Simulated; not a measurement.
Molecular dynamics, with input and output: C$_{3}$H$_{4}$N$_{2}$O (part 1 of 2)

- system: C$_{3}$H$_{4}$N$_{2}$O
- method: RKS PBE-d3bjatm/def2-SVP

The geometry comes from this level: PBE0-D4/def2-TZVP. Figures and captions count atoms from 1; the log counts them from 0 in places.

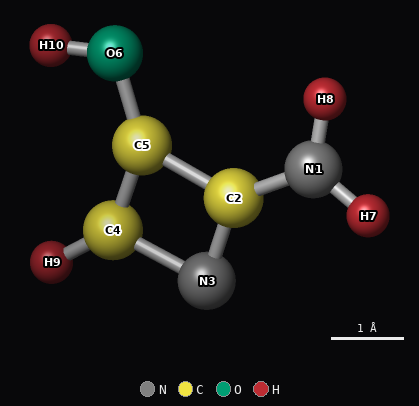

**Figure 1.** The starting structure (ball-and-stick view, seen at a tilt; atoms are numbered from 1 in the order of the input).

## Results in brief

```csv
quantity,value
outcome,finished
mean temperature over the second half,166 K
trajectory,"30 steps, 30 fs"
ensemble,nve
temperature in the input,300 K
time step,1 fs
potential energy (last step),−8184.4088 eV
mean-field energy (last step),−8184.2160 eV
dispersion energy (last step),−0.1928 eV
SCF solution under orbital rotations (last step),stable
largest force (length of the vector) (last step),1.631 eV/Å
dipole moment (last step),3.31 D
hardware,"4 threads of Arm Neoverse V2, 23 GiB of memory available, shared host"
wall time,26 s (CPU time 96 s)
peak memory,0.2 GiB
```

So short a trajectory is not equilibrated.

## Input file
```yaml
crystal:
  periodic: [false, false, false]
  atoms:
    - {symbol: N, position_ang: [-0.037667, -1.756640, -0.653584]}
    - {symbol: C, position_ang: [0.088720, -0.704952, 0.157556]}
    - {symbol: N, position_ang: [0.399565, -0.608536, 1.404117]}
    - {symbol: C, position_ang: [0.279057, 0.913798, 1.206964]}
    - {symbol: C, position_ang: [-0.042832, 0.794731, -0.076091]}
    - {symbol: O, position_ang: [-0.351727, 1.506344, -1.171455]}
    - {symbol: H, position_ang: [0.038492, -2.685221, -0.274167]}
    - {symbol: H, position_ang: [-0.403653, -1.637668, -1.579215]}
    - {symbol: H, position_ang: [0.435426, 1.681331, 1.949152]}
    - {symbol: H, position_ang: [-0.322280, 2.445813, -0.960377]}
basis:
  gaussian: {orbitals: def2-SVP}
hamiltonian: {xc: {name: PBE}, dispersion: d3bjatm}
md: {timestep: 1 fs, n_steps: 30, ensemble: nve, temperature: 300, initial_velocities: maxwell_boltzmann, seed: 382}
```

Launch command:
```bash
dft run in.yaml --threads 4 --pin off --events-out ev --progress --plain --max-ram 10444MiB
```

## Output
```
Functional definition: PBE
  name "PBE"
  cite "Perdew, Burke & Ernzerhof, Phys. Rev. Lett. 77, 3865 (1996) doi:10.1103/PhysRevLett.77.3865"
  parent pbe
  parameter kappa = 0.804
  parameter beta = 0.06672455060314922
  exchange = pbe_x(kappa = kappa, mu = beta*pi^2/3)
  correlation = pbe_c(beta = beta)
1193 factors; their error is unknown
mean field evaluation 1: about -8173.9273 eV, gradient 6.9e1 eV
mean field evaluation 2: about -8148.2347 eV, gradient 1.2e2 eV
mean field evaluation 4: about -8184.2584 eV, gradient 7.9e0 eV
mean field evaluation 8: about -8184.3936 eV, gradient 1.1e-1 eV
mean field evaluation 16: about -8184.3063 eV, gradient 9.2e-4 eV
mean field -8184.30634012 eV, -300.7677104775 hartree, gradient 1.3e-5 eV, S^2 0.000000; 0 other end points of the search recorded, 0 dependent functions left out
the calculation of the forces begins
reference -8184.30636908 eV, -300.7677115414 hartree; 22, 22 occupied and 82, 82 virtual orbitals, 1193 factors
md step     0: t =     0.00 fs  T =   300.0 K  F+E_penalty+E_count = -8184.49579286 eV  E_kin = 0.310224 eV  conserved = -8184.18556887 eV  (34 SCF iters)
these checks for a lower state are left out or cut short: starts, cluster_reference, orbital_swaps, neighbouring_geometries, increment
1193 factors; their error is unknown
mean field -8184.30155600 eV, -300.7675346643 hartree, gradient 2.6e-5 eV, S^2 0.000000; 0 other end points of the search recorded, 0 dependent functions left out
the calculation of the forces begins
reference -8184.30158493 eV, -300.7675357274 hartree; 22, 22 occupied and 82, 82 virtual orbitals, 1193 factors
md step     1: t =     1.00 fs  T =   296.5 K  F+E_penalty+E_count = -8184.49144190 eV  E_kin = 0.306602 eV  conserved = -8184.18483976 eV  (33 SCF iters, 3 dispersion substeps)
[... from here on the SCF iterations and repeated set-up lines of each step are left out, up to the last step ...]
md step     2: t =     2.00 fs  T =   289.3 K  F+E_penalty+E_count = -8184.48457292 eV  E_kin = 0.299146 eV  conserved = -8184.18542705 eV  (33 SCF iters, 3 dispersion substeps)
md step     3: t =     3.00 fs  T =   271.8 K  F+E_penalty+E_count = -8184.46744538 eV  E_kin = 0.281092 eV  conserved = -8184.18635375 eV  (35 SCF iters, 3 dispersion substeps)
md step     4: t =     4.00 fs  T =   235.1 K  F+E_penalty+E_count = -8184.42844922 eV  E_kin = 0.243139 eV  conserved = -8184.18531005 eV  (35 SCF iters, 3 dispersion substeps)
md step     5: t =     5.00 fs  T =   192.0 K  F+E_penalty+E_count = -8184.38219268 eV  E_kin = 0.198545 eV  conserved = -8184.18364741 eV  (35 SCF iters, 3 dispersion substeps)
md step     6: t =     6.00 fs  T =   163.6 K  F+E_penalty+E_count = -8184.35262316 eV  E_kin = 0.169198 eV  conserved = -8184.18342518 eV  (35 SCF iters, 3 dispersion substeps)
md step     7: t =     7.00 fs  T =   153.9 K  F+E_penalty+E_count = -8184.34354546 eV  E_kin = 0.159144 eV  conserved = -8184.18440143 eV  (35 SCF iters, 3 dispersion substeps)
md step     8: t =     8.00 fs  T =   150.6 K  F+E_penalty+E_count = -8184.34087382 eV  E_kin = 0.155757 eV  conserved = -8184.18511653 eV  (35 SCF iters, 3 dispersion substeps)
md step     9: t =     9.00 fs  T =   144.4 K  F+E_penalty+E_count = -8184.33409563 eV  E_kin = 0.149334 eV  conserved = -8184.18476133 eV  (34 SCF iters, 3 dispersion substeps)
md step    10: t =    10.00 fs  T =   140.6 K  F+E_penalty+E_count = -8184.32908970 eV  E_kin = 0.145363 eV  conserved = -8184.18372684 eV  (35 SCF iters, 3 dispersion substeps)
md step    11: t =    11.00 fs  T =   150.9 K  F+E_penalty+E_count = -8184.34020498 eV  E_kin = 0.156078 eV  conserved = -8184.18412737 eV  (35 SCF iters, 3 dispersion substeps)
md step    12: t =    12.00 fs  T =   168.5 K  F+E_penalty+E_count = -8184.36045774 eV  E_kin = 0.174259 eV  conserved = -8184.18619832 eV  (35 SCF iters, 3 dispersion substeps)
md step    13: t =    13.00 fs  T =   169.0 K  F+E_penalty+E_count = -8184.36117675 eV  E_kin = 0.174747 eV  conserved = -8184.18642962 eV  (35 SCF iters, 3 dispersion substeps)
md step    14: t =    14.00 fs  T =   148.5 K  F+E_penalty+E_count = -8184.33817890 eV  E_kin = 0.153545 eV  conserved = -8184.18463376 eV  (35 SCF iters, 3 dispersion substeps)
md step    15: t =    15.00 fs  T =   128.7 K  F+E_penalty+E_count = -8184.31652146 eV  E_kin = 0.133042 eV  conserved = -8184.18347989 eV  (35 SCF iters, 3 dispersion substeps)
md step    16: t =    16.00 fs  T =   125.3 K  F+E_penalty+E_count = -8184.31352325 eV  E_kin = 0.129547 eV  conserved = -8184.18397660 eV  (35 SCF iters, 3 dispersion substeps)
md step    17: t =    17.00 fs  T =   132.4 K  F+E_penalty+E_count = -8184.32211340 eV  E_kin = 0.136904 eV  conserved = -8184.18520951 eV  (35 SCF iters, 3 dispersion substeps)
md step    18: t =    18.00 fs  T =   133.6 K  F+E_penalty+E_count = -8184.32391760 eV  E_kin = 0.138158 eV  conserved = -8184.18575969 eV  (35 SCF iters, 3 dispersion substeps)
md step    19: t =    19.00 fs  T =   123.5 K  F+E_penalty+E_count = -8184.31213572 eV  E_kin = 0.127666 eV  conserved = -8184.18446976 eV  (56 SCF iters, 3 dispersion substeps)
md step    20: t =    20.00 fs  T =   119.6 K  F+E_penalty+E_count = -8184.30659808 eV  E_kin = 0.123695 eV  conserved = -8184.18290282 eV  (35 SCF iters, 3 dispersion substeps)
md step    21: t =    21.00 fs  T =   139.2 K  F+E_penalty+E_count = -8184.32822253 eV  E_kin = 0.143929 eV  conserved = -8184.18429340 eV  (35 SCF iters, 3 dispersion substeps)
md step    22: t =    22.00 fs  T =   165.7 K  F+E_penalty+E_count = -8184.35763892 eV  E_kin = 0.171312 eV  conserved = -8184.18632669 eV  (35 SCF iters, 3 dispersion substeps)
md step    23: t =    23.00 fs  T =   173.8 K  F+E_penalty+E_count = -8184.36556548 eV  E_kin = 0.179757 eV  conserved = -8184.18580840 eV  (35 SCF iters, 3 dispersion substeps)
md step    24: t =    24.00 fs  T =   167.7 K  F+E_penalty+E_count = -8184.35750349 eV  E_kin = 0.173364 eV  conserved = -8184.18413930 eV  (35 SCF iters, 3 dispersion substeps)
md step    25: t =    25.00 fs  T =   168.7 K  F+E_penalty+E_count = -8184.35783032 eV  E_kin = 0.174484 eV  conserved = -8184.18334677 eV  (34 SCF iters, 3 dispersion substeps)
md step    26: t =    26.00 fs  T =   188.5 K  F+E_penalty+E_count = -8184.37898849 eV  E_kin = 0.194955 eV  conserved = -8184.18403349 eV  (34 SCF iters, 3 dispersion substeps)
md step    27: t =    27.00 fs  T =   217.0 K  F+E_penalty+E_count = -8184.41020958 eV  E_kin = 0.224361 eV  conserved = -8184.18584817 eV  (34 SCF iters, 3 dispersion substeps)
md step    28: t =    28.00 fs  T =   230.7 K  F+E_penalty+E_count = -8184.42514428 eV  E_kin = 0.238568 eV  conserved = -8184.18657662 eV  (34 SCF iters, 3 dispersion substeps)
md step    29: t =    29.00 fs  T =   223.2 K  F+E_penalty+E_count = -8184.41534066 eV  E_kin = 0.230778 eV  conserved = -8184.18456235 eV  (34 SCF iters, 3 dispersion substeps)
these checks for a lower state are left out or cut short: starts, cluster_reference, orbital_swaps, neighbouring_geometries, increment
1193 factors; their error is unknown
mean field -8184.21594884 eV, -300.7643886590 hartree, gradient 2.5e-5 eV, S^2 0.000000; 0 other end points of the search recorded, 0 dependent functions left out
the calculation of the forces begins
reference -8184.21597852 eV, -300.7643897499 hartree; 22, 22 occupied and 82, 82 virtual orbitals, 1193 factors
1193 factors; their error is unknown
mean field evaluation 288: about -8184.2159 eV, gradient 4.4e-4 eV
mean field -8184.21594884 eV, -300.7643886590 hartree, gradient 2.5e-5 eV, S^2 0.000000; 1 other end points of the search recorded, 0 dependent functions left out
the calculation of the forces begins
reference -8184.21597852 eV, -300.7643897499 hartree; 22, 22 occupied and 82, 82 virtual orbitals, 1193 factors
md step    30: t =    30.00 fs  T =   217.8 K  F+E_penalty+E_count = -8184.40876536 eV  E_kin = 0.225188 eV  conserved = -8184.18357695 eV  (54 SCF iters, 3 dispersion substeps)
```

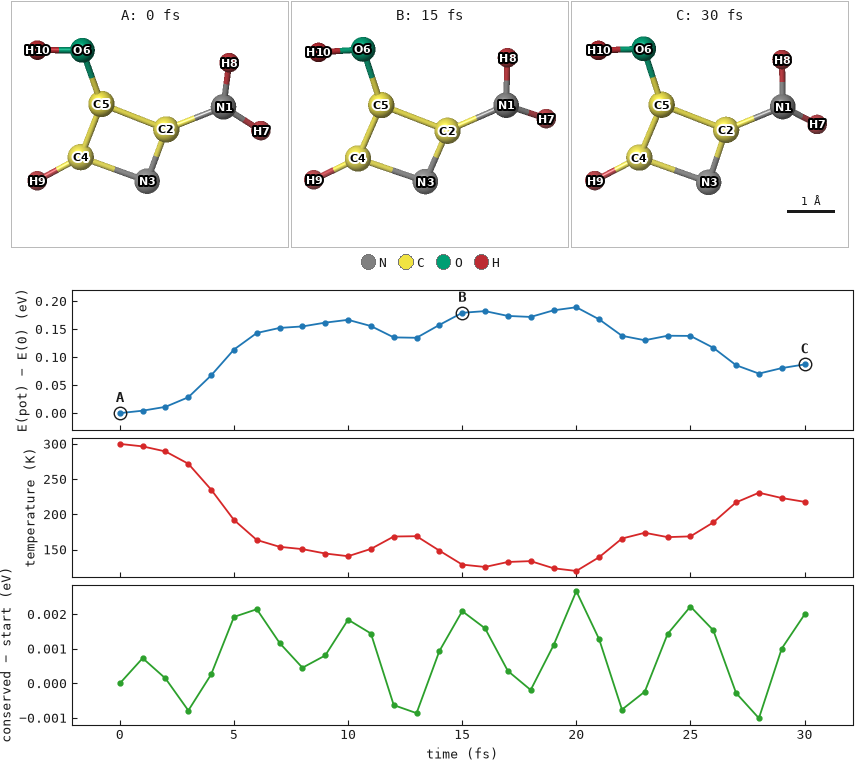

**Figure 2.** Frames of the molecular dynamics (ball-and-stick, seen at a tilt) above the curves, on which the letters mark them. The trajectory kept here has 31 frames over 30 fs. The temperature starts at 300 K, ranges from 120 to 300 K and averages 166 K over the second half. The potential energy ends 0.087 eV above its first value. The conserved quantity stays within 0.0037 eV. After an unweighted best fit of the last frame on the first, the root-mean-square displacement is 0.08 Å.

```
Total energy: -8184.40879505 eV, -300.7714756264 hartree
Atom 0 at    -0.003261    -1.731217    -0.685450 Å, force     0.030686     0.997537    -0.698060 eV/Å
Atom 1 at     0.086003    -0.704209     0.173291 Å, force     0.347368     0.519093     0.455076 eV/Å
Atom 2 at     0.378131    -0.651713     1.446387 Å, force    -0.140704     0.952331    -0.379802 eV/Å
Atom 3 at     0.281804     0.940601     1.225975 Å, force     0.150127    -0.809001    -0.915065 eV/Å
Atom 4 at     0.012056     0.797398    -0.100373 Å, force    -0.294509    -0.253504     1.075397 eV/Å
Atom 5 at    -0.393230     1.481560    -1.186113 Å, force     0.331960     0.614322    -0.206733 eV/Å
Atom 6 at    -0.167196    -2.608875    -0.255097 Å, force    -0.216037    -1.564874     0.405137 eV/Å
Atom 7 at    -0.533556    -1.496988    -1.520381 Å, force    -0.111166    -0.319170    -0.299842 eV/Å
Atom 8 at     0.493608     1.745320     1.913591 Å, force     0.052532     0.357638     0.608070 eV/Å
Atom 9 at    -0.220766     2.444856    -1.039316 Å, force    -0.150257    -0.494372    -0.044179 eV/Å
Dipole moment:    -0.258040     0.213266    -0.603487 e Å
```

## Trajectory as extended XYZ (Å, eV, eV/Å), 31 frames, from step=0 to step=30
```
10
Properties=species:S:1:pos:R:3:forces:R:3 step=0 time_fs=0.0 energy=-8184.49579 temperature=300.0
N    -0.0377   -1.7566   -0.6536    0.0904  -0.0655  -0.1532
C     0.0887   -0.7050    0.1576   -0.1264   0.0869  -0.4215
N     0.3996   -0.6085    1.4041    0.2864  -0.2415   1.0924
C     0.2791    0.9138    1.2070    0.2086   0.0105   0.8195
C    -0.0428    0.7947   -0.0761   -0.2639   0.1139  -1.0126
O    -0.3517    1.5063   -1.1715   -0.1406  -0.4514  -0.5952
H     0.0385   -2.6852   -0.2742    0.0611  -0.6495   0.2512
H    -0.4037   -1.6377   -1.5792   -0.2424   0.0670  -0.6288
H     0.4354    1.6813    1.9492    0.0988   0.4462   0.4628
H    -0.3223    2.4458   -0.9604    0.0280   0.6833   0.1854
10
Properties=species:S:1:pos:R:3:forces:R:3 step=1 time_fs=1.0 energy=-8184.49144 temperature=296.5
N    -0.0359   -1.7619   -0.6577   -0.0002   0.8353  -0.5194
C     0.0902   -0.7096    0.1554   -0.0971   0.2625  -0.1926
N     0.3962   -0.6009    1.4041    0.3306  -0.5016   1.0935
C     0.2851    0.9143    1.2125    0.0467   0.3684   0.5721
C    -0.0430    0.7953   -0.0745   -0.1561   0.0054  -0.8228
O    -0.3541    1.5035   -1.1714   -0.1146  -0.1744  -0.4746
H     0.0183   -2.6797   -0.2863    0.0770  -1.3293   0.4756
H    -0.4111   -1.6106   -1.5795   -0.1779  -0.0718  -0.4643
H     0.4152    1.7073    1.9482    0.0913   0.0986   0.2624
H    -0.3032    2.4440   -0.9495    0.0004   0.5069   0.0701
10
Properties=species:S:1:pos:R:3:forces:R:3 step=2 time_fs=2.0 energy=-8184.48457 temperature=289.3
N    -0.0341   -1.7667   -0.6622   -0.1126   1.1109  -0.8233
C     0.0917   -0.7141    0.1531   -0.0573   0.4181   0.0897
N     0.3931   -0.5937    1.4047    0.3550  -0.7612   1.0348
C     0.2913    0.9151    1.2186   -0.1277   0.7762   0.3178
C    -0.0433    0.7959   -0.0736   -0.0320  -0.0779  -0.5567
O    -0.3566    1.5005   -1.1715   -0.0629   0.3497  -0.3103
H    -0.0011   -2.6868   -0.2938    0.0342  -1.3274   0.4343
H    -0.4202   -1.5841   -1.5842   -0.0311  -0.2571  -0.0988
H     0.3958    1.7343    1.9498    0.0883  -0.3091   0.0155
H    -0.2842    2.4471   -0.9380   -0.0539   0.0778  -0.1031
10
Properties=species:S:1:pos:R:3:forces:R:3 step=3 time_fs=3.0 energy=-8184.46745 temperature=271.8
N    -0.0324   -1.7706   -0.6673   -0.2102   0.7143  -0.8570
C     0.0931   -0.7183    0.1508   -0.0165   0.5452   0.3904
N     0.3902   -0.5870    1.4061    0.3629  -1.0055   0.9295
C     0.2973    0.9165    1.2248   -0.3196   1.1034  -0.0135
C    -0.0436    0.7965   -0.0731    0.0982  -0.1359  -0.2509
O    -0.3591    1.4977   -1.1719    0.0084   0.8624  -0.1485
H    -0.0202   -2.7067   -0.2972   -0.0177  -0.6342   0.1396
H    -0.4297   -1.5602   -1.5898    0.1156  -0.4467   0.2581
H     0.3773    1.7583    1.9516    0.1047  -0.6508  -0.1713
H    -0.2657    2.4510   -0.9275   -0.1257  -0.3522  -0.2763
10
Properties=species:S:1:pos:R:3:forces:R:3 step=4 time_fs=4.0 energy=-8184.42845 temperature=235.1
N    -0.0308   -1.7741   -0.6730   -0.2727   0.0626  -0.6460
C     0.0945   -0.7220    0.1489    0.0183   0.6358   0.6718
N     0.3875   -0.5809    1.4082    0.3584  -1.2192   0.7911
C     0.3030    0.9188    1.2311   -0.5180   1.2636  -0.4405
C    -0.0439    0.7969   -0.0729    0.2238  -0.1751   0.0539
O    -0.3615    1.4954   -1.1724    0.0781   1.1649  -0.0288
H    -0.0395   -2.7327   -0.2992   -0.0339   0.2907  -0.2189
H    -0.4380   -1.5405   -1.5930    0.1986  -0.5912   0.4562
H     0.3598    1.7760    1.9517    0.1388  -0.8435  -0.2401
H    -0.2483    2.4514   -0.9196   -0.1914  -0.5886  -0.3987
10
Properties=species:S:1:pos:R:3:forces:R:3 step=5 time_fs=5.0 energy=-8184.38219 temperature=192.0
N    -0.0294   -1.7775   -0.6791   -0.2756  -0.4337  -0.2906
C     0.0959   -0.7252    0.1474    0.0425   0.6856   0.9018
N     0.3851   -0.5758    1.4108    0.3466  -1.3900   0.6330
C     0.3084    0.9222    1.2370   -0.7052   1.2186  -0.9425
C    -0.0439    0.7972   -0.0725    0.3347  -0.2019   0.3190
O    -0.3640    1.4938   -1.1728    0.1246   1.1706   0.0310
H    -0.0591   -2.7558   -0.3034   -0.0118   1.0072  -0.4732
H    -0.4445   -1.5265   -1.5918    0.1909  -0.6574   0.4392
H     0.3436    1.7857    1.9495    0.1804  -0.8511  -0.1744
H    -0.2329    2.4463   -0.9155   -0.2272  -0.5479  -0.4434
10
Properties=species:S:1:pos:R:3:forces:R:3 step=6 time_fs=6.0 energy=-8184.35262 temperature=163.6
N    -0.0282   -1.7812   -0.6854   -0.2014  -0.5943   0.1310
C     0.0973   -0.7278    0.1468    0.0530   0.6953   1.0582
N     0.3829   -0.5715    1.4138    0.3324  -1.5110   0.4685
C     0.3132    0.9265    1.2422   -0.8633   0.9700  -1.4772
C    -0.0437    0.7973   -0.0720    0.4223  -0.2175   0.5117
O    -0.3663    1.4930   -1.1733    0.1342   0.8832   0.0332
H    -0.0788   -2.7694   -0.3120    0.0270   1.3207  -0.5566
H    -0.4491   -1.5187   -1.5864    0.0958  -0.6333   0.2236
H     0.3292    1.7873    1.9456    0.2180  -0.6751   0.0142
H    -0.2195    2.4358   -0.9157   -0.2179  -0.2381  -0.4066
10
Properties=species:S:1:pos:R:3:forces:R:3 step=7 time_fs=7.0 energy=-8184.34354 temperature=153.9
N    -0.0272   -1.7854   -0.6916   -0.0562  -0.3695   0.5287
C     0.0988   -0.7299    0.1469    0.0474   0.6683   1.1295
N     0.3810   -0.5683    1.4171    0.3197  -1.5804   0.3095
C     0.3173    0.9315    1.2462   -0.9777   0.5642  -1.9819
C    -0.0432    0.7972   -0.0710    0.4795  -0.2161   0.6085
O    -0.3686    1.4927   -1.1737    0.1085   0.3953   0.0017
H    -0.0983   -2.7703   -0.3260    0.0570   1.1857  -0.4591
H    -0.4528   -1.5171   -1.5789   -0.0555  -0.5301  -0.1126
H     0.3168    1.7823    1.9419    0.2423  -0.3597   0.2854
H    -0.2083    2.4231   -0.9197   -0.1651   0.2423  -0.3098
10
Properties=species:S:1:pos:R:3:forces:R:3 step=8 time_fs=8.0 energy=-8184.34087 temperature=150.6
N    -0.0262   -1.7897   -0.6974    0.1253   0.2549   0.7714
C     0.1003   -0.7315    0.1480    0.0241   0.6072   1.1133
N     0.3793   -0.5662    1.4207    0.3102  -1.6008   0.1662
C     0.3206    0.9371    1.2486   -1.0399   0.1063  -2.3612
C    -0.0422    0.7970   -0.0695    0.5020  -0.1880   0.5960
O    -0.3708    1.4926   -1.1742    0.0742  -0.0955  -0.0152
H    -0.1172   -2.7598   -0.3444    0.0533   0.6155  -0.1910
H    -0.4570   -1.5205   -1.5725   -0.2023  -0.3839  -0.4349
H     0.3068    1.7740    1.9409    0.2499  -0.0047   0.5590
H    -0.1987    2.4128   -0.9268   -0.0968   0.6890  -0.2035
```
